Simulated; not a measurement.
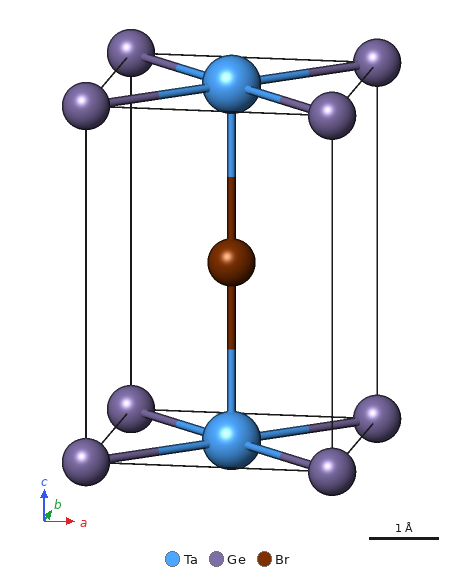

Ball-and-stick drawing of the structure, looking slightly off an axis. The lines enclose the conventional unit cell; boundary atoms appear with their images. Cell: a = 3.64 Å, b = 3.64 Å, c = 5.31 Å, α = 90.00°, β = 90.00°, γ = 90.00°.

The structure was taken from a structure type filled with these elements by a generator (whether the compound takes this form wasn't checked). Earlier steps of the study, as a rule a relaxation of our own, may have changed the cell and positions, so they can lie some per cent off the listed ones. It was the input of a calculation with the program.

In words:

Answer. Its composition is TaGeBr. It belongs to space group P4/mmm (No. 123) and has a primitive tetragonal lattice. Cell content 1 Ta, 1 Ge, 1 Br; Z = 1. Ta is coordinated by four Ge and two Br in an octahedral arrangement (about 2.6 Å to Ge, 2.7 Å to Br). About every Ge there are four Ta in a square planar arrangement at about 2.6 Å. Each Br atom is coordinated by two Ta in a linear arrangement at about 2.7 Å. Not all metal-metal contacts are counted. The bonds build a three-dimensional framework.

Setup: DFT PBE, scalar-relativistic, plane waves, PAW; an energy cutoff of 420 eV, Brillouin-zone sampling on a 12×12×10 mesh, Gaussian smearing of 0.1 eV, no spin polarisation.

Does it come out as a metal, or with a gap?

Answer. A metal: bands cross the Fermi level.

What net charge does each kind of atom have (Bader)?

Answer. Ta +1.25 e; Ge -0.69 e; Br -0.56 e.

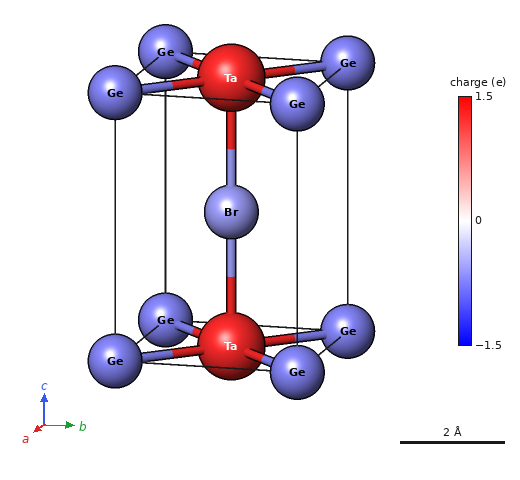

The atoms coloured by those charges. The run's cell of 3 atoms is drawn.

Has the structure come to rest?

Answer. Yes. All forces vanish to within 0.01 eV/Å. The pressure is 0.0 GPa, close to zero.

Time and hardware: the PBE single point behind this (3 atoms in its input) needed 2.4 min (wall time) on one thread of Intel Xeon at 2.5 GHz (Skylake/Cascade Lake), with a peak memory of 0.59 GiB. Command: `dft run input.yaml --threads 1 --pin off --max-ram 2560MiB --backend cpu --events-out ev --progress --plain --runs-dir out`. The host was shared with other jobs. The program was a development build.
